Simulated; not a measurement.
**Molecular dynamics of CH₈O₂Si₂ (part 1 of 2)**

System: CH₈O₂Si₂, SMILES OCO[SiH2][SiH3].
Method: RKS revPBE/def2-SVP.

The geometry comes from this level: PBE0-D4/def2-TZVP. Figures and captions count atoms from 1; the log counts them from 0 in places.

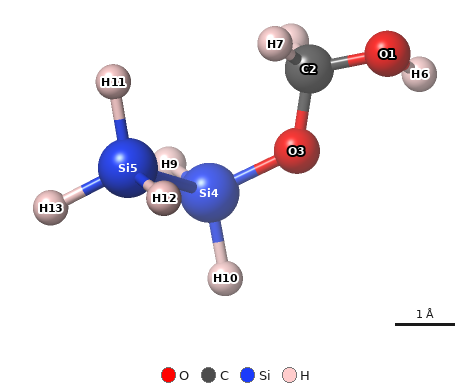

**Figure 1.** The input geometry (ball-and-stick view, seen at a tilt; atoms are numbered from 1 in the order of the input). Bond lengths as drawn: C–H 1.10 Å, C–O 1.38 to 1.41 Å, H–O 0.96 Å, H–Si 1.48 to 1.49 Å, O–Si 1.65 Å and Si–Si 2.35 Å.

Input file
```yaml
crystal:
  periodic: [false, false, false]
  atoms:
    - {symbol: O, position_ang: [0.407045, -2.057468, 2.052737]}
    - {symbol: C, position_ang: [-0.168023, -1.414375, 0.974309]}
    - {symbol: O, position_ang: [-0.205241, -0.028476, 1.203022]}
    - {symbol: Si, position_ang: [-0.638452, 1.095271, 0.073334]}
    - {symbol: Si, position_ang: [0.800463, 1.103460, -1.783176]}
    - {symbol: H, position_ang: [-0.134104, -1.886221, 2.829339]}
    - {symbol: H, position_ang: [0.461122, -1.651454, 0.109032]}
    - {symbol: H, position_ang: [-1.192660, -1.771083, 0.786803]}
    - {symbol: H, position_ang: [-2.030918, 0.841884, -0.404728]}
    - {symbol: H, position_ang: [-0.602939, 2.401993, 0.774772]}
    - {symbol: H, position_ang: [0.785114, -0.216224, -2.473175]}
    - {symbol: H, position_ang: [2.198988, 1.408397, -1.379174]}
    - {symbol: H, position_ang: [0.340004, 2.139494, -2.748295]}
basis:
  gaussian: {orbitals: def2-SVP}
hamiltonian: {xc: {name: revPBE}}
md: {timestep: 1 fs, n_steps: 50, ensemble: nve, temperature: 1500, initial_velocities: maxwell_boltzmann, seed: 837}
```

Hardware: 4 threads of Arm Neoverse V1, 23 GiB of memory available, shared host.

Launch command:
```bash
dft run in.yaml --threads 4 --pin off --events-out ev --progress --plain --max-ram 10444MiB
```

Output
```
Functional definition: revPBE
  name "revPBE"
  cite "Zhang & Yang, Phys. Rev. Lett. 80, 890 (1998) doi:10.1103/PhysRevLett.80.890"
  cite "Perdew, Burke & Ernzerhof, Phys. Rev. Lett. 77, 3865 (1996) doi:10.1103/PhysRevLett.77.3865"
  parameter kappa = 1.245
  parameter beta = 0.06672455060314922
  exchange = pbe_x(kappa = kappa, mu = beta*pi^2/3)
  correlation = pbe_c(beta = beta)
1300 factors; their error is unknown
mean field evaluation 1: about -20996.3709 eV, gradient 5.8e1 eV
mean field evaluation 2: about -20973.9817 eV, gradient 1.2e2 eV
mean field evaluation 4: about -21002.7787 eV, gradient 1.1e1 eV
mean field evaluation 8: about -21002.9767 eV, gradient 1.6e-1 eV
mean field evaluation 16: about -21002.8883 eV, gradient 7.2e-5 eV
mean field -21002.88831450 eV, -771.8419092888 hartree, gradient 7.2e-5 eV, S^2 0.000000; 0 other end points of the search recorded, 0 dependent functions left out
the calculation of the forces begins
reference -21002.88836295 eV, -771.8419110695 hartree; 29, 29 occupied and 89, 89 virtual orbitals, 1300 factors
md step     0: t =     0.00 fs  T =  1500.0 K  F+E_penalty+E_count = -21002.88831450 eV  E_kin = 2.132790 eV  conserved = -21000.75552451 eV  (27 SCF iters)
these checks for a lower state are left out or cut short: starts, cluster_reference, orbital_swaps, neighbouring_geometries, increment
1300 factors; their error is unknown
mean field -21002.76204823 eV, -771.8372690891 hartree, gradient 2.1e-5 eV, S^2 0.000000; 0 other end points of the search recorded, 0 dependent functions left out
the calculation of the forces begins
reference -21002.76209639 eV, -771.8372708589 hartree; 29, 29 occupied and 89, 89 virtual orbitals, 1300 factors
md step     1: t =     1.00 fs  T =  1413.9 K  F+E_penalty+E_count = -21002.76204823 eV  E_kin = 2.010298 eV  conserved = -21000.75175058 eV  (28 SCF iters)
[... from here on the SCF iterations and repeated set-up lines of each step are left out, up to the last step ...]
md step     2: t =     2.00 fs  T =  1194.9 K  F+E_penalty+E_count = -21002.43997141 eV  E_kin = 1.699028 eV  conserved = -21000.74094372 eV  (29 SCF iters)
md step     3: t =     3.00 fs  T =   946.7 K  F+E_penalty+E_count = -21002.07877953 eV  E_kin = 1.346050 eV  conserved = -21000.73272998 eV  (29 SCF iters)
md step     4: t =     4.00 fs  T =   756.5 K  F+E_penalty+E_count = -21001.80562027 eV  E_kin = 1.075707 eV  conserved = -21000.72991346 eV  (31 SCF iters)
md step     5: t =     5.00 fs  T =   659.0 K  F+E_penalty+E_count = -21001.66810073 eV  E_kin = 0.936993 eV  conserved = -21000.73110743 eV  (31 SCF iters)
md step     6: t =     6.00 fs  T =   642.7 K  F+E_penalty+E_count = -21001.64854584 eV  E_kin = 0.913858 eV  conserved = -21000.73468743 eV  (30 SCF iters)
md step     7: t =     7.00 fs  T =   666.8 K  F+E_penalty+E_count = -21001.68858028 eV  E_kin = 0.948091 eV  conserved = -21000.74048895 eV  (30 SCF iters)
md step     8: t =     8.00 fs  T =   669.9 K  F+E_penalty+E_count = -21001.70003144 eV  E_kin = 0.952444 eV  conserved = -21000.74758731 eV  (30 SCF iters)
md step     9: t =     9.00 fs  T =   600.9 K  F+E_penalty+E_count = -21001.59956600 eV  E_kin = 0.854389 eV  conserved = -21000.74517708 eV  (30 SCF iters)
md step    10: t =    10.00 fs  T =   530.9 K  F+E_penalty+E_count = -21001.47665958 eV  E_kin = 0.754874 eV  conserved = -21000.72178512 eV  (30 SCF iters)
md step    11: t =    11.00 fs  T =   644.1 K  F+E_penalty+E_count = -21001.64526267 eV  E_kin = 0.915782 eV  conserved = -21000.72948116 eV  (29 SCF iters)
md step    12: t =    12.00 fs  T =   872.6 K  F+E_penalty+E_count = -21001.99810628 eV  E_kin = 1.240714 eV  conserved = -21000.75739278 eV  (29 SCF iters)
md step    13: t =    13.00 fs  T =   978.8 K  F+E_penalty+E_count = -21002.14611514 eV  E_kin = 1.391731 eV  conserved = -21000.75438435 eV  (30 SCF iters)
md step    14: t =    14.00 fs  T =   936.4 K  F+E_penalty+E_count = -21002.07403176 eV  E_kin = 1.331388 eV  conserved = -21000.74264384 eV  (30 SCF iters)
md step    15: t =    15.00 fs  T =   844.3 K  F+E_penalty+E_count = -21001.93625354 eV  E_kin = 1.200479 eV  conserved = -21000.73577483 eV  (29 SCF iters)
md step    16: t =    16.00 fs  T =   778.1 K  F+E_penalty+E_count = -21001.83893566 eV  E_kin = 1.106285 eV  conserved = -21000.73265021 eV  (31 SCF iters)
md step    17: t =    17.00 fs  T =   774.3 K  F+E_penalty+E_count = -21001.83251134 eV  E_kin = 1.100900 eV  conserved = -21000.73161101 eV  (31 SCF iters)
md step    18: t =    18.00 fs  T =   842.0 K  F+E_penalty+E_count = -21001.93096256 eV  E_kin = 1.197188 eV  conserved = -21000.73377458 eV  (29 SCF iters)
md step    19: t =    19.00 fs  T =   955.5 K  F+E_penalty+E_count = -21002.09881835 eV  E_kin = 1.358550 eV  conserved = -21000.74026803 eV  (30 SCF iters)
md step    20: t =    20.00 fs  T =  1046.6 K  F+E_penalty+E_count = -21002.23894454 eV  E_kin = 1.488124 eV  conserved = -21000.75082092 eV  (28 SCF iters)
md step    21: t =    21.00 fs  T =  1017.7 K  F+E_penalty+E_count = -21002.20668273 eV  E_kin = 1.447040 eV  conserved = -21000.75964307 eV  (30 SCF iters)
md step    22: t =    22.00 fs  T =   843.6 K  F+E_penalty+E_count = -21001.93827127 eV  E_kin = 1.199454 eV  conserved = -21000.73881683 eV  (30 SCF iters)
md step    23: t =    23.00 fs  T =   736.1 K  F+E_penalty+E_count = -21001.76682291 eV  E_kin = 1.046610 eV  conserved = -21000.72021304 eV  (30 SCF iters)
md step    24: t =    24.00 fs  T =   811.5 K  F+E_penalty+E_count = -21001.90719890 eV  E_kin = 1.153893 eV  conserved = -21000.75330623 eV  (30 SCF iters)
md step    25: t =    25.00 fs  T =   836.9 K  F+E_penalty+E_count = -21001.94559259 eV  E_kin = 1.189925 eV  conserved = -21000.75566802 eV  (30 SCF iters)
md step    26: t =    26.00 fs  T =   729.5 K  F+E_penalty+E_count = -21001.77672573 eV  E_kin = 1.037289 eV  conserved = -21000.73943692 eV  (31 SCF iters)
md step    27: t =    27.00 fs  T =   611.2 K  F+E_penalty+E_count = -21001.59947360 eV  E_kin = 0.869021 eV  conserved = -21000.73045265 eV  (31 SCF iters)
md step    28: t =    28.00 fs  T =   574.0 K  F+E_penalty+E_count = -21001.54611265 eV  E_kin = 0.816120 eV  conserved = -21000.72999285 eV  (31 SCF iters)
md step    29: t =    29.00 fs  T =   629.0 K  F+E_penalty+E_count = -21001.62749300 eV  E_kin = 0.894385 eV  conserved = -21000.73310829 eV  (31 SCF iters)
md step    30: t =    30.00 fs  T =   747.3 K  F+E_penalty+E_count = -21001.79835888 eV  E_kin = 1.062556 eV  conserved = -21000.73580276 eV  (30 SCF iters)
md step    31: t =    31.00 fs  T =   900.7 K  F+E_penalty+E_count = -21002.01765994 eV  E_kin = 1.280674 eV  conserved = -21000.73698565 eV  (30 SCF iters)
md step    32: t =    32.00 fs  T =  1070.5 K  F+E_penalty+E_count = -21002.26286479 eV  E_kin = 1.522130 eV  conserved = -21000.74073490 eV  (29 SCF iters)
md step    33: t =    33.00 fs  T =  1209.2 K  F+E_penalty+E_count = -21002.47202793 eV  E_kin = 1.719364 eV  conserved = -21000.75266347 eV  (29 SCF iters)
md step    34: t =    34.00 fs  T =  1221.6 K  F+E_penalty+E_count = -21002.49395112 eV  E_kin = 1.736949 eV  conserved = -21000.75700187 eV  (30 SCF iters)
md step    35: t =    35.00 fs  T =  1130.6 K  F+E_penalty+E_count = -21002.33577548 eV  E_kin = 1.607505 eV  conserved = -21000.72827019 eV  (28 SCF iters)
md step    36: t =    36.00 fs  T =  1145.3 K  F+E_penalty+E_count = -21002.36454870 eV  E_kin = 1.628525 eV  conserved = -21000.73602393 eV  (29 SCF iters)
md step    37: t =    37.00 fs  T =  1214.3 K  F+E_penalty+E_count = -21002.48859001 eV  E_kin = 1.726512 eV  conserved = -21000.76207783 eV  (28 SCF iters)
md step    38: t =    38.00 fs  T =  1122.0 K  F+E_penalty+E_count = -21002.34765770 eV  E_kin = 1.595338 eV  conserved = -21000.75231947 eV  (28 SCF iters)
md step    39: t =    39.00 fs  T =   900.6 K  F+E_penalty+E_count = -21002.01798721 eV  E_kin = 1.280506 eV  conserved = -21000.73748149 eV  (30 SCF iters)
md step    40: t =    40.00 fs  T =   684.8 K  F+E_penalty+E_count = -21001.70415518 eV  E_kin = 0.973629 eV  conserved = -21000.73052662 eV  (30 SCF iters)
md step    41: t =    41.00 fs  T =   553.9 K  F+E_penalty+E_count = -21001.51651666 eV  E_kin = 0.787581 eV  conserved = -21000.72893541 eV  (30 SCF iters)
md step    42: t =    42.00 fs  T =   532.6 K  F+E_penalty+E_count = -21001.48598224 eV  E_kin = 0.757230 eV  conserved = -21000.72875243 eV  (30 SCF iters)
md step    43: t =    43.00 fs  T =   622.1 K  F+E_penalty+E_count = -21001.61534827 eV  E_kin = 0.884564 eV  conserved = -21000.73078476 eV  (31 SCF iters)
md step    44: t =    44.00 fs  T =   790.1 K  F+E_penalty+E_count = -21001.86490104 eV  E_kin = 1.123473 eV  conserved = -21000.74142774 eV  (29 SCF iters)
md step    45: t =    45.00 fs  T =   921.4 K  F+E_penalty+E_count = -21002.07154391 eV  E_kin = 1.310106 eV  conserved = -21000.76143829 eV  (30 SCF iters)
md step    46: t =    46.00 fs  T =   852.1 K  F+E_penalty+E_count = -21001.97635374 eV  E_kin = 1.211514 eV  conserved = -21000.76483981 eV  (30 SCF iters)
md step    47: t =    47.00 fs  T =   642.7 K  F+E_penalty+E_count = -21001.63394493 eV  E_kin = 0.913882 eV  conserved = -21000.72006331 eV  (29 SCF iters)
md step    48: t =    48.00 fs  T =   642.1 K  F+E_penalty+E_count = -21001.64058272 eV  E_kin = 0.913042 eV  conserved = -21000.72754102 eV  (30 SCF iters)
md step    49: t =    49.00 fs  T =   824.7 K  F+E_penalty+E_count = -21001.93004651 eV  E_kin = 1.172603 eV  conserved = -21000.75744369 eV  (30 SCF iters)
these checks for a lower state are left out or cut short: starts, cluster_reference, orbital_swaps, neighbouring_geometries, increment
1300 factors; their error is unknown
mean field -21002.05892467 eV, -771.8114297747 hartree, gradient 2.6e-5 eV, S^2 0.000000; 0 other end points of the search recorded, 0 dependent functions left out
the calculation of the forces begins
reference -21002.05897556 eV, -771.8114316449 hartree; 29, 29 occupied and 89, 89 virtual orbitals, 1300 factors
1300 factors; their error is unknown
mean field evaluation 416: about -21002.1493 eV, gradient 1.8e-1 eV
mean field -21002.05892467 eV, -771.8114297747 hartree, gradient 2.6e-5 eV, S^2 0.000000; 1 other end points of the search recorded, 0 dependent functions left out
the calculation of the forces begins
reference -21002.05897556 eV, -771.8114316449 hartree; 29, 29 occupied and 89, 89 virtual orbitals, 1300 factors
md step    50: t =    50.00 fs  T =   920.4 K  F+E_penalty+E_count = -21002.05892467 eV  E_kin = 1.308699 eV  conserved = -21000.75022552 eV  (29 SCF iters)
```

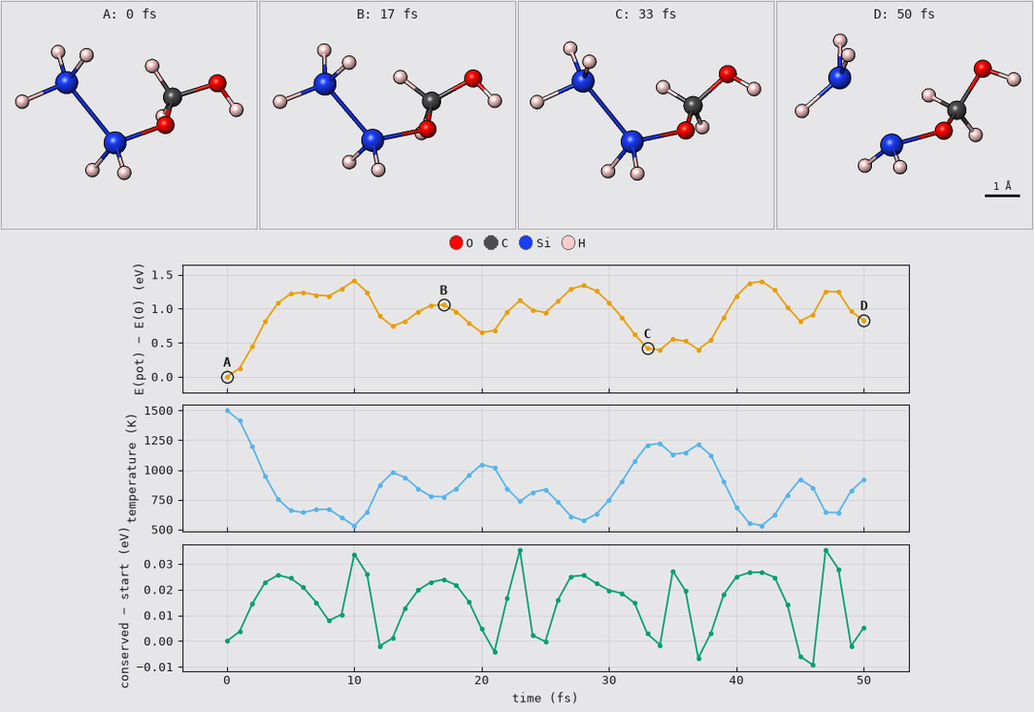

**Figure 2.** Frames of the molecular dynamics (ball-and-stick, seen at a tilt) above the curves, on which the letters mark them. The trajectory kept here has 51 frames over 50 fs. The temperature starts at 1500 K, ranges from 531 to 1500 K and averages 847 K over the second half. The potential energy ends 0.829 eV above its first value. The conserved quantity stays within 0.045 eV. After an unweighted best fit of the last frame on the first, the root-mean-square displacement is 0.61 Å, and H7 has moved furthest (1.18 Å).

```
Total energy: -21002.05897556 eV, -771.8114316449 hartree
Atom 0 at     0.702985    -2.061928     1.708909 Å, force    -1.198975     0.900111     1.183043 eV/Å
Atom 1 at    -0.538461    -1.410585     1.320792 Å, force     0.418042    -2.154814    -0.712823 eV/Å
Atom 2 at    -0.419438     0.005692     1.318714 Å, force    -0.429302    -1.425758     0.732525 eV/Å
Atom 3 at    -0.726591     1.087970     0.080672 Å, force     2.714347    -0.846667    -1.408213 eV/Å
Atom 4 at     1.001677     1.109023    -1.844680 Å, force    -2.028480    -0.484353     1.891640 eV/Å
Atom 5 at     0.746437    -1.952438     2.701710 Å, force     0.165866    -0.051180    -0.968737 eV/Å
Atom 6 at    -0.709841    -1.969334     0.310810 Å, force     0.019747     1.460762     0.665428 eV/Å
Atom 7 at    -1.430968    -1.794562     1.954594 Å, force     0.930366     0.882479    -0.211228 eV/Å
Atom 8 at    -1.939491     0.745191    -0.635917 Å, force    -1.126693     0.067289    -0.331122 eV/Å
Atom 9 at    -0.519347     2.378286     0.692020 Å, force    -0.402174     1.087852     0.457125 eV/Å
Atom 10 at     1.356714    -0.235538    -2.300938 Å, force    -0.173706    -0.699763    -0.570996 eV/Å
Atom 11 at     2.275974     1.727760    -1.625461 Å, force     1.071697     0.958056     0.269095 eV/Å
Atom 12 at     0.011240     1.899179    -2.600654 Å, force     0.039262     0.305987    -0.995736 eV/Å
Dipole moment:    -0.298503     0.009109     0.172392 e Å
```

Trajectory as extended XYZ (Å, eV, eV/Å), 16 of the 51 frames kept, from step=0 to step=50
```
13
Properties=species:S:1:pos:R:3:forces:R:3 step=0 time_fs=0.0 energy=-21002.88831 temperature=1500.0
O     0.4070   -2.0575    2.0527    0.7493  -0.4948  -0.1555
C    -0.1680   -1.4144    0.9743    0.1102  -0.1526   0.4575
O    -0.2052   -0.0285    1.2030    0.2888  -0.1492   0.8521
Si   -0.6385    1.0953    0.0733   -0.2110   0.7247  -0.6640
Si    0.8005    1.1035   -1.7832   -0.0699   0.0176   0.0610
H    -0.1341   -1.8862    2.8293   -0.4490   0.1476   0.5243
H     0.4611   -1.6515    0.1090    0.3225  -0.1947  -0.5300
H    -1.1927   -1.7711    0.7868   -0.6375  -0.2172  -0.2215
H    -2.0309    0.8419   -0.4047   -0.3522  -0.0227  -0.1414
H    -0.6029    2.4020    0.7748    0.0049   0.3249   0.1371
H     0.7851   -0.2162   -2.4732    0.0078  -0.2936  -0.1711
H     2.1990    1.4084   -1.3792    0.3290   0.0679   0.0901
H     0.3400    2.1395   -2.7483   -0.0930   0.2422  -0.2386
13
Properties=species:S:1:pos:R:3:forces:R:3 step=3 time_fs=3.0 energy=-21002.07878 temperature=946.7
O     0.4219   -2.0654    2.0384    0.4185   0.6454   0.4723
C    -0.1771   -1.3819    0.9577   -1.9016  -3.5692   0.5972
O    -0.2303   -0.0141    1.2254    0.5127  -1.3148   0.6036
Si   -0.6227    1.0882    0.0677   -0.0063   0.2032  -1.4788
Si    0.7934    1.1116   -1.7844   -0.4173  -0.6640   0.5035
H    -0.1258   -1.7775    2.8097    0.4579  -0.3138  -0.2887
H     0.3944   -1.7597    0.0082   -0.7290   1.0099   1.0426
H    -1.3044   -1.9778    0.9953    1.8448   2.0696  -1.0552
H    -1.9345    0.7168   -0.4845   -0.8675   0.1442  -0.1017
H    -0.5069    2.3640    0.7188   -0.2349   1.1607   0.5955
H     0.9049   -0.2711   -2.3108   -0.2779  -0.2977  -0.5746
H     2.1360    1.2963   -1.2898    1.2129   0.6102   0.2709
H     0.2885    2.1548   -2.6915   -0.0121   0.3163  -0.5865
```

The run behind this (13 atoms in its input) took 65 s of wall time on 4 threads of Arm Neoverse V1. The machine was shared with other jobs. The program was a development build.
